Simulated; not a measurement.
## Pb_Mg in MgO (Fm-3m), charge 0

Wanted: the geometry of Pb_Mg at charge 0 in MgO (Fm-3m), and the states that it brings. We take a cell of 54 host atoms with 1 Mg taken out and 1 Pb put in.

Program: an electronic-structure code. Level of theory: plane-wave PAW DFT, r2SCAN; relaxation and single points of a defect supercell. Results are calculated unless marked as measured.

### Step 1. Set-up

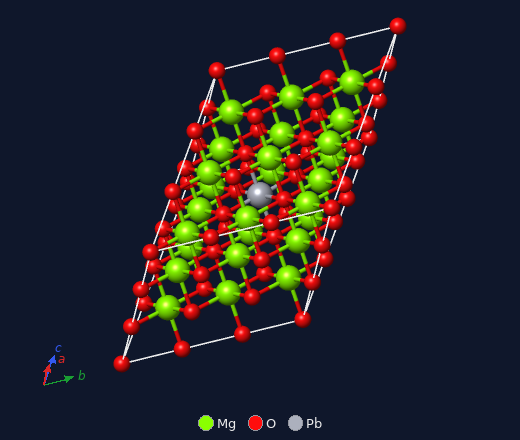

The starting structure, seen from a free direction (magnesium green, oxygen red, lead light grey). Bonds to atoms that aren't drawn are left out. Some periodic images of atoms are drawn too.

The cell holds 54 atoms: 26 Mg, 27 O and 1 Pb. Its edges and angles: a = 8.925 Å, b = 8.925 Å, c = 8.925 Å, α = 60.0°, β = 60.0°, γ = 60.0°. It derives from MgO (space group Fm-3m). Nearest the centre at fractional (0.667, 0.667, 0.333): Pb51 at 0.00 Å, O28 at 2.10 Å, O44 at 2.10 Å, O32 at 2.10 Å, O34 at 2.10 Å, O46 at 2.10 Å, O50 at 2.10 Å, Mg9 at 2.98 Å.

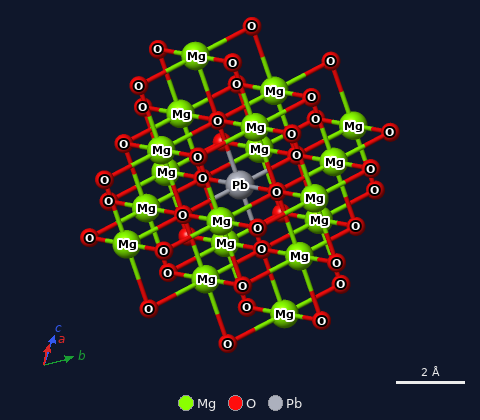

The atoms within 5 Å of the centre.

Screening for the image-charge correction: ε∞ = 3.24, ε0 = 10.37, from a response run on this crystal (DFPT, PBEsol) at that run's own cell.

The cell's shortest repeat is 8.9 Å.

### Step 2. Geometry, r2SCAN

Each atom starts 0.05 Å or so off its site in a random direction: a symmetric start keeps its symmetry, and would miss off-centre moves and Jahn–Teller distortions. Forces are taken at one point at (¼, ¼, ¼).

q0.relax/input.yaml

```yaml
crystal:
  lattice:
    - [0.0, 6.31124291, 6.31124291]
    - [6.31124291, 0.0, 6.31124291]
    - [6.31124291, 6.31124291, 0.0]
  atoms:
    - { symbol: Mg, position: [0.0, 0.0, 0.0] }
    - { symbol: O, position: [0.16666667, 0.16666667, 0.16666667] }
    - { symbol: Mg, position: [0.0, 0.0, 0.33333333] }
    - { symbol: O, position: [0.16666667, 0.16666667, 0.5] }
    - { symbol: Mg, position: [0.0, 0.0, 0.66666667] }
    - { symbol: O, position: [0.16666667, 0.16666667, 0.83333333] }
    - { symbol: Mg, position: [0.0, 0.33333333, 0.0] }
    - { symbol: O, position: [0.16666667, 0.5, 0.16666667] }
    - { symbol: Mg, position: [0.0, 0.33333333, 0.33333333] }
    - { symbol: O, position: [0.16666667, 0.5, 0.5] }
    - { symbol: Mg, position: [0.0, 0.33333333, 0.66666667] }
    - { symbol: O, position: [0.16666667, 0.5, 0.83333333] }
    - { symbol: Mg, position: [0.0, 0.66666667, 0.0] }
    - { symbol: O, position: [0.16666667, 0.83333333, 0.16666667] }
    - { symbol: Mg, position: [0.0, 0.66666667, 0.33333333] }
    - { symbol: O, position: [0.16666667, 0.83333333, 0.5] }
    - { symbol: Mg, position: [0.0, 0.66666667, 0.66666667] }
    - { symbol: O, position: [0.16666667, 0.83333333, 0.83333333] }
    - { symbol: Mg, position: [0.33333333, 0.0, 0.0] }
    - { symbol: O, position: [0.5, 0.16666667, 0.16666667] }
    - { symbol: Mg, position: [0.33333333, 0.0, 0.33333333] }
    - { symbol: O, position: [0.5, 0.16666667, 0.5] }
    - { symbol: Mg, position: [0.33333333, 0.0, 0.66666667] }
    - { symbol: O, position: [0.5, 0.16666667, 0.83333333] }
    - { symbol: Mg, position: [0.33333333, 0.33333333, 0.0] }
    - { symbol: O, position: [0.5, 0.5, 0.16666667] }
    - { symbol: Mg, position: [0.33333333, 0.33333333, 0.33333333] }
    - { symbol: O, position: [0.5, 0.5, 0.5] }
    - { symbol: Mg, position: [0.33333333, 0.33333333, 0.66666667] }
    - { symbol: O, position: [0.5, 0.5, 0.83333333] }
    - { symbol: Mg, position: [0.33333333, 0.66666667, 0.0] }
    - { symbol: O, position: [0.5, 0.83333333, 0.16666667] }
    - { symbol: Mg, position: [0.33333333, 0.66666667, 0.33333333] }
    - { symbol: O, position: [0.5, 0.83333333, 0.5] }
    - { symbol: Mg, position: [0.33333333, 0.66666667, 0.66666667] }
    - { symbol: O, position: [0.5, 0.83333333, 0.83333333] }
    - { symbol: Mg, position: [0.66666667, 0.0, 0.0] }
    - { symbol: O, position: [0.83333333, 0.16666667, 0.16666667] }
    - { symbol: Mg, position: [0.66666667, 0.0, 0.33333333] }
    - { symbol: O, position: [0.83333333, 0.16666667, 0.5] }
    - { symbol: Mg, position: [0.66666667, 0.0, 0.66666667] }
    - { symbol: O, position: [0.83333333, 0.16666667, 0.83333333] }
    - { symbol: Mg, position: [0.66666667, 0.33333333, 0.0] }
    - { symbol: O, position: [0.83333333, 0.5, 0.16666667] }
    - { symbol: Mg, position: [0.66666667, 0.33333333, 0.33333333] }
    - { symbol: O, position: [0.83333333, 0.5, 0.5] }
    - { symbol: Mg, position: [0.66666667, 0.33333333, 0.66666667] }
    - { symbol: O, position: [0.83333333, 0.5, 0.83333333] }
    - { symbol: Mg, position: [0.66666667, 0.66666667, 0.0] }
    - { symbol: O, position: [0.83333333, 0.83333333, 0.16666667] }
    - { symbol: Pb, position: [0.66666667, 0.66666667, 0.33333333] }
    - { symbol: O, position: [0.83333333, 0.83333333, 0.5] }
    - { symbol: Mg, position: [0.66666667, 0.66666667, 0.66666667] }
    - { symbol: O, position: [0.83333333, 0.83333333, 0.83333333] }
  host:
    repeats: [3, 3, 3]
    atoms:
      - { symbol: Mg, position: [0.0, 0.0, 0.0] }
      - { symbol: O, position: [0.5, 0.5, 0.5] }
basis:
  ecutwfc: 500
  xc_grid: 2
hamiltonian:
  xc: r2scan
  pseudopotentials: { kind: paw, paw: { folder: soft_1 } }
kpoints:
  mp_grid: { grid: [1, 1, 1], shift: [0.25, 0.25, 0.25] }
scf:
  occupations: { method: fixed }
  max_iter: 60
output:
  forces: true
  charged_corrections:
    epsilon: 3.24
    static_epsilon: 10.37
    defect_position: [0.666667, 0.666667, 0.333333]
relax:
  f_tol: 0.02
  max_steps: 80
  random_displacement: { amplitude: 0.05, seed: 6514 }
checkpoint:
  write: "../q0.relax.run"
  compress: false
  write_wavefunctions: true
  write_every: 100000
```

Run with:

```
> dft run input.yaml --threads 4 --pin off --max-ram 7536MiB --backend cpu --events-out ev --progress --plain --runs-dir out
```

Numbers of over 12 decimals in the logs are rounded to 6 here.

Log:

```text
[... repeated set-up lines and file paths are left out, and long positions are rounded to six places ...]
Engine: dft, aarch64-unknown-linux-gnu
Pseudopotentials: kind: paw
Pseudopotential: Mg, paw, valence charge 10, recommended cutoff 500 eV (meta_gga), soft_1/Mg.paw
Pseudopotential: O, paw, valence charge 6, recommended cutoff 500 eV (meta_gga), soft_1/O.paw
Pseudopotential: Pb, paw, valence charge 14, recommended cutoff 500 eV (meta_gga), soft_1/Pb.paw
Functional definition: r2SCAN
  parameter k0 = 0.174
  parameter k1 = 0.065
  parameter a1 = 4.9479
  exchange = r2scan_x(k0 = k0, k1 = k1, a1 = a1)
  correlation = r2scan_c
Crystal: 54 atoms, lattice volume = 502.776 Å³
Basis set: ecut = 500 eV, 12675 PW (Γ), exchange–correlation on 144×144×144 points (8 copies of the dense FFT grid, shifted against one another)
Bands: 272, of which v1, the nominal top of the filled ones, is band 218 counted from 1 (217 counted from 0)
Symmetry: 1 space group operations
k-points: 1
Non-local potential: Mg, projectors of the file, l = 0: 3, l = 1: 2, l = 2: 1
Non-local potential: O, projectors of the file, l = 0: 2, l = 1: 2, l = 2: 1
Non-local potential: Pb, projectors of the file, l = 0: 2, l = 1: 2, l = 2: 2, l = 3: 1
PAW form: soft (Blöchl's): semilocal exchange-correlation on the pseudo side does not see the compensation charge
PAW frozen core: Mg, regenerated for the run's functional (the file was generated under x = pbe(κ = 0.804, μ = 0.219515), c = pbe(β = 0.066725))
PAW frozen core: O, regenerated for the run's functional (the file was generated under x = pbe(κ = 0.804, μ = 0.219515), c = pbe(β = 0.066725))
PAW frozen core: Pb, regenerated for the run's functional (the file was generated under x = pbe(κ = 0.804, μ = 0.219515), c = pbe(β = 0.066725))
PAW one-centre angular grid: Mg, 302 points (default); XC on 224 Gauss nodes
PAW one-centre angular grid: O, 302 points (default); XC on 160 Gauss nodes
PAW one-centre angular grid: Pb, 590 points (default); XC on 160 Gauss nodes
Initial density: superposition of atomic densities (chi_scale 0.1, normalization cell, long waves kept (reshape's long-wave potential 0.22 eV rms))
Initial wavefunctions: pseudopotential atomic-orbital guess
Functional: x = r2scan, c = r2scan; τ floored in thin density (d = 2e-4 eV/Å³)
SCF iter   1: F=—  HF=-77429.503528 eV  |F-HF|=—  |Δ(HF+E_count)|=         —  Δρ=7.99e-2  dr2=2.32e1  dr2_τ=2.10e0  ethr=3.10e-3  ⟨swp⟩=5.0  Hψ=855  notcnv=0  defer=52
preconditioner: auto → Resta (q_TF=auto, 2.664 Å⁻¹)  ε∞=3.1  [insulator: Δε(μ)=1.672 eV  Ē_g=17.336 eV  n_scr=168 (ndim 8)  ℏωp=25.0 eV  f_vac=0.000  ε∞_Penn≈3.1]
SCF iter   2: F=—  HF=-77434.951416 eV  |F-HF|=—  |Δ(HF+E_count)|=    5.45e0  Δρ=4.17e-2  dr2=5.45e0  dr2_τ=3.05e-1  ethr=3.10e-3  ⟨swp⟩=3.0  Hψ=496  notcnv=0  defer=48
SCF iter   3: F=—  HF=-77438.409394 eV  |F-HF|=—  |Δ(HF+E_count)|=    3.46e0  Δρ=1.43e-2  dr2=7.52e-1  dr2_τ=9.23e-2  ethr=1.25e-3  ⟨swp⟩=3.0  Hψ=488  notcnv=0  defer=49
SCF iter   4: F=—  HF=-77438.659944 eV  |F-HF|=—  |Δ(HF+E_count)|=   2.51e-1  Δρ=4.87e-3  dr2=8.40e-2  dr2_τ=1.23e-2  ethr=1.73e-4  ⟨swp⟩=4.0  Hψ=391  notcnv=0  defer=52
SCF iter   5: F=—  HF=-77438.682500 eV  |F-HF|=—  |Δ(HF+E_count)|=   2.26e-2  Δρ=1.11e-3  dr2=3.92e-3  dr2_τ=4.01e-4  ethr=1.93e-5  ⟨swp⟩=3.0  Hψ=408  notcnv=0  defer=52
SCF iter   6: F=—  HF=-77438.685623 eV  |F-HF|=—  |Δ(HF+E_count)|=   3.12e-3  Δρ=3.92e-4  dr2=4.55e-4  dr2_τ=3.32e-5  ethr=9.00e-7  ⟨swp⟩=3.0  Hψ=423  notcnv=0  defer=52
SCF iter   7: F=—  HF=-77438.686144 eV  |F-HF|=—  |Δ(HF+E_count)|=   5.20e-4  Δρ=9.43e-5  dr2=2.98e-5  dr2_τ=3.90e-6  ethr=1.04e-7  ⟨swp⟩=2.0  Hψ=343  notcnv=0  defer=52
SCF iter   8: F=-77438.686143 eV  HF=-77438.686143 eV  |F-HF|=2.41e-7  |Δ(HF+E_count)|=   5.57e-7  Δρ=2.95e-5  dr2=2.61e-6  dr2_τ=3.33e-7  ethr=2.29e-9  ⟨swp⟩=6.0  Hψ=888  notcnv=0
SCF 1 converged in 8 iterations: F = -77438.686143 eV  dr2 = 2.61e-6
  greatest PAW one-centre occupation: 1.000 electrons in one spin orbital (limit 2), on the Mg atom at site 0 (counted from 0), in its partial waves of l = 0
relax step   1: F+E_penalty+E_count = -77438.68614341 eV  Δ(F+E_penalty+E_count) = +0.000e0 eV  max|allowed force component| = 5.849e0 eV/Å  Δτ_max = 0.0000 Å  (8 SCF iters, dr2 threshold 1.00e-5 eV, accepted)
[... the SCF cycles and remarks between the steps are left out from here to the last step ...]
relax step   2: F+E_penalty+E_count = -77441.99442578 eV  Δ(F+E_penalty+E_count) = -3.308e0 eV  max|allowed force component| = 1.283e0 eV/Å  Δτ_max = 0.1950 Å  (7 SCF iters, dr2 threshold 1.00e-4 eV, accepted)
relax step   3: F+E_penalty+E_count = -77442.46200544 eV  Δ(F+E_penalty+E_count) = -4.676e-1 eV  max|allowed force component| = 4.337e-2 eV/Å  Δτ_max = 0.0650 Å  (6 SCF iters, dr2 threshold 1.00e-4 eV, accepted)
relax step   4: F+E_penalty+E_count = -77442.46201163 eV  Δ(F+E_penalty+E_count) = -6.189e-6 eV  max|allowed force component| = 4.326e-2 eV/Å  Δτ_max = 0.0000 Å  (4 SCF iters, accepted)
SCF iter   1: F=—  HF=-77442.462499 eV  |F-HF|=—  |Δ(HF+E_count)|=         —  Δρ=3.97e-4  dr2=4.59e-4  dr2_τ=2.79e-3  ethr=1.30e-6  ⟨swp⟩=5.0  Hψ=492  notcnv=0  defer=52
SCF iter   2: F=—  HF=-77442.462609 eV  |F-HF|=—  |Δ(HF+E_count)|=   1.10e-4  Δρ=2.21e-4  dr2=1.44e-4  dr2_τ=1.08e-5  ethr=1.05e-7  ⟨swp⟩=2.0  Hψ=401  notcnv=0  defer=50
SCF iter   3: F=—  HF=-77442.462623 eV  |F-HF|=—  |Δ(HF+E_count)|=   1.41e-5  Δρ=5.07e-5  dr2=8.03e-6  dr2_τ=1.63e-6  ethr=3.30e-8  ⟨swp⟩=2.0  Hψ=440  notcnv=0  defer=50
SCF iter   4: F=—  HF=-77442.463234 eV  |F-HF|=—  |Δ(HF+E_count)|=   6.11e-4  Δρ=1.90e-5  dr2=7.87e-7  dr2_τ=1.02e-7  ethr=1.84e-9  ⟨swp⟩=2.0  Hψ=336  notcnv=0  defer=50
SCF iter   5: F=—  HF=-77442.463234 eV  |F-HF|=—  |Δ(HF+E_count)|=   4.70e-7  Δρ=7.26e-6  dr2=1.52e-7  dr2_τ=1.62e-8  ethr=2.29e-11  ⟨swp⟩=6.0  Hψ=909  notcnv=0
SCF iter   6: F=-77442.463234 eV  HF=-77442.463234 eV  |F-HF|=1.42e-8  |Δ(HF+E_count)|=   5.76e-8  Δρ=2.43e-6  dr2=2.24e-8  dr2_τ=2.66e-9  ethr=2.29e-11  ⟨swp⟩=5.0  Hψ=823  notcnv=0
SCF 5 converged in 6 iterations: F = -77442.463234 eV  dr2 = 2.24e-8
relax step   5: F+E_penalty+E_count = -77442.46323412 eV  Δ(F+E_penalty+E_count) = -1.222e-3 eV  max|allowed force component| = 4.430e-3 eV/Å  Δτ_max = 0.0035 Å  (6 SCF iters, accepted)
NSCF: frozen V_eff on 1 k-points
the band table was solved once a step of the walk had ended and its energy, with any forces and stress, was formed, with the checks that follow a solve (1159 applications of the Hamiltonian). They found nothing against the state; [...]
iter 1 solved again at ethr=5.18e-12 eV; its pass at ethr=3.10e-3 eV (dr2=2.26e-8 eV) is discarded
SCF iter   1: F=—  HF=-77442.463234 eV  |F-HF|=—  |Δ(HF+E_count)|=         —  Δρ=2.43e-6  dr2=2.24e-8  dr2_τ=2.65e-9  ethr=5.18e-12  ⟨swp⟩=1.0  Hψ=755  notcnv=0
SCF iter   2: F=-77442.463234 eV  HF=-77442.463234 eV  |F-HF|=6.26e-10  |Δ(HF+E_count)|=   3.09e-9  Δρ=5.65e-7  dr2=1.16e-9  dr2_τ=5.51e-10  ethr=5.14e-12  ⟨swp⟩=4.0  Hψ=646  notcnv=0
SCF 6 converged in 2 iterations: F = -77442.463234 eV  dr2 = 1.16e-9
NSCF: frozen V_eff on 1 k-points
the band table was solved once a step of the walk had ended and its energy, with any forces and stress, was formed, with the checks that follow a solve (814 applications of the Hamiltonian). They found nothing against the state; [...]
SCF converged after 2 iterations
Free energy (F): -77442.463234 eV
Harris-Foulkes:  -77442.463234 eV  (|F-HF|=6.26e-10)
Internal energy: -77442.463234 eV  (E = F + TS)
E sigma→0 (E₀):  -77442.463234 eV
Fermi energy:    10.585094 eV
--- Per-component energies (eV) ---
  E_band       = -7953.725718
  E_kinetic    = 6849.628472
  E_local      = -44754.789108  (includes V_loc(G=0)·N_el)
  E_nonlocal   = 6774.277194
  E_hartree    = 14942.267269
  E_xc         = -2842.313454
  E_vxc        = -3965.192979  (∫ρ·V_xc dr)
  E_paw        = -22781.398338  (= ΣΔE_a)
  E_vpaw       = -2995.519886  (= ΣTr[D̂ρ^β])
  E_aug_tail   = 0.007319  (compensation charges beyond the density's cutoff)
  E_vtau       = 253.328567  (kinetic-family band-sum trace: ∫τ·v_τ [+ j·A + Jᵃ·Aᵃ] dr)
  E_ewald      = -35629.564070
  E_core_change = -0.578518  (= ΣΔE_core)
  E_smearing   = -0.000000  (= −TS)
  E_closure    = -0.000000  (closes the sum)
  Σ components = -77442.463234   (vs F -77442.463234, Δ=0.00e0)
--- Forces (eV/Å), atoms counted from 1 ---
  atom   1  Mg     0.00050546     0.00125175    -0.00050834
  atom   2  O      0.00024884     0.00032467     0.00066417
  [... 25 atoms left out ...]
  atom  28  O     -0.00276007    -0.00233700     0.00035433
  [... 3 atoms left out ...]
  atom  32  O     -0.00359370     0.00063779    -0.00165069
  [... 1 atom left out ...]
  atom  34  O     -0.00136226     0.00355180     0.00478470
  atom  35  Mg    -0.00043912     0.00064885     0.00052301
  [... 8 atoms left out ...]
  atom  44  O      0.00189893    -0.00283949    -0.00179303
  [... 1 atom left out ...]
  atom  46  O      0.00317036    -0.00118207     0.00368106
  atom  47  Mg     0.00056559     0.00009137    -0.00066096
  [... 2 atoms left out ...]
  atom  50  O      0.00279564     0.00311221    -0.00207821
  atom  51  Pb     0.00054584     0.00041075     0.00099016
  [... 1 atom left out ...]
  atom  53  Mg     0.00072323    -0.00017919     0.00024355
  [... 1 atom left out ...]
  max |Σ_I F_I| component: 1.88e-2 eV/Å
--- Band table (eV) ---
  k-point 0: bands = ["-66.8091", "-66.8073", "-66.8071", "-66.8069", [... 264 left out ...] "21.7309", "21.8471", "22.0305", "22.0392"]
--- Relaxed structure (5 steps of the walk, 5 accepted, 0 SCFs on fresh bases) ---
  F+E_penalty+E_count = -77442.46323412 eV   max|allowed force component| = 4.430e-3 eV/Å
  atoms:
    - { symbol: Mg, position: [0.003959, 0.003771, -0.003179] }
    - { symbol: O, position: [0.167339, 0.167138, 0.166533] }
    [... 25 atoms left out ...]
    - { symbol: O, position: [0.484162, 0.483986, 0.516557] }
    [... 3 atoms left out ...]
    - { symbol: O, position: [0.484156, 0.850298, 0.150247] }
    [... 1 atom left out ...]
    - { symbol: O, position: [0.484190, 0.850288, 0.516596] }
    - { symbol: Mg, position: [0.329113, 0.667138, 0.671657] }
    [... 8 atoms left out ...]
    - { symbol: O, position: [0.850513, 0.483970, 0.150214] }
    [... 1 atom left out ...]
    - { symbol: O, position: [0.850514, 0.484016, 0.516578] }
    - { symbol: Mg, position: [0.667337, 0.328940, 0.671639] }
    [... 2 atoms left out ...]
    - { symbol: O, position: [0.850532, 0.850318, 0.150261] }
    - { symbol: Pb, position: [0.667343, 0.667134, 0.333400] }
    [... 1 atom left out ...]
    - { symbol: Mg, position: [0.667364, 0.667148, 0.671597] }
    [... 1 atom left out ...]
```

It took 64 s on 4 threads of Arm Neoverse V2, shared host; peak memory 1.5 GiB; 4 min of CPU time.

Step by step:

| step | energy less that of the first step (eV) | largest force component (eV/Å) |
| --- | --- | --- |
| 1 | 0.0000 | 5.8488 |
| 2 | -3.3083 | 1.2827 |
| 3 | -3.7759 | 0.0434 |
| 4 | -3.7759 | 0.0433 |
| 5 | -3.7771 | 0.0044 |

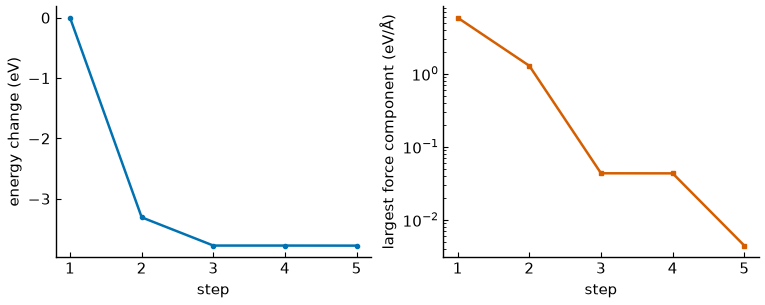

Energy and largest force along the relaxation.

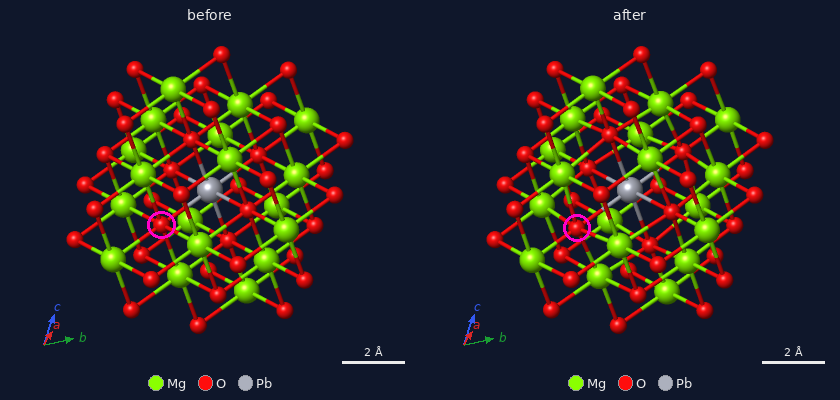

Before and after: the atoms that start within 5 Å of the centre. O44, which moves most, is ringed if it is among them.

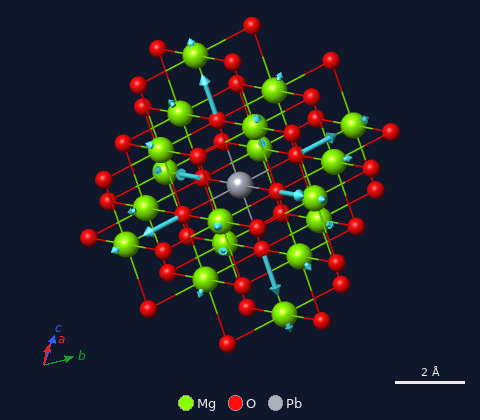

Displacements in the relaxation from the typed sites near the centre, exaggerated, the mean shift taken out; the longest in the cell stands for 0.21 Å.

The atoms that moved most (Å, from the sites as typed, ahead of the random displacement, the mean shift of all atoms taken out):

| atom | dx | dy | dz | length |
| --- | --- | --- | --- | --- |
| O44 | -0.209 | 0.000 | 0.000 | 0.209 |
| O28 | 0.000 | 0.000 | -0.208 | 0.208 |
| O32 | 0.000 | -0.208 | 0.000 | 0.208 |
| O50 | 0.000 | 0.000 | 0.208 | 0.208 |
| O46 | 0.000 | 0.208 | 0.000 | 0.208 |
| O34 | 0.208 | 0.000 | 0.000 | 0.208 |
| Mg35 | 0.031 | 0.000 | -0.031 | 0.044 |
| Mg13 | -0.031 | 0.000 | 0.031 | 0.044 |

The largest force component ends at 0.0044 eV/Å, within the tolerance of 0.02 eV/Å. The energy fell by 3.78 eV, counted from the randomly displaced start.

Neighbours of Pb51 at the end:

| atom | distance (Å) |
| --- | --- |
| O28 | 2.312 |
| O32 | 2.312 |
| O44 | 2.312 |
| O46 | 2.312 |
| O34 | 2.312 |
| O50 | 2.312 |
| Mg45 | 3.018 |
| Mg49 | 3.018 |
| Mg33 | 3.018 |
| Mg39 | 3.019 |
| Mg53 | 3.019 |
| Mg15 | 3.019 |
| Mg47 | 3.019 |
| Mg9 | 3.019 |
| Mg37 | 3.019 |
| Mg21 | 3.019 |

[end of part 1 of 2]

[Logs are printed without paths, hosts, clocks, repeated set-up lines and the standing remarks that a program may print on its own settings, such as how far it seeks lower states.]

[Hosts, paths, dates, database ids (printed as entryN), source tags and the programs' standing remarks are cut or masked in the printed files.]

[A defect's name tells the site on which it was built; relaxed atoms can leave that site.]

[For some hosts the program warned that the k-mesh of the response run may be too coarse for force constants and the static dielectric constant; such warnings are not shown here.]
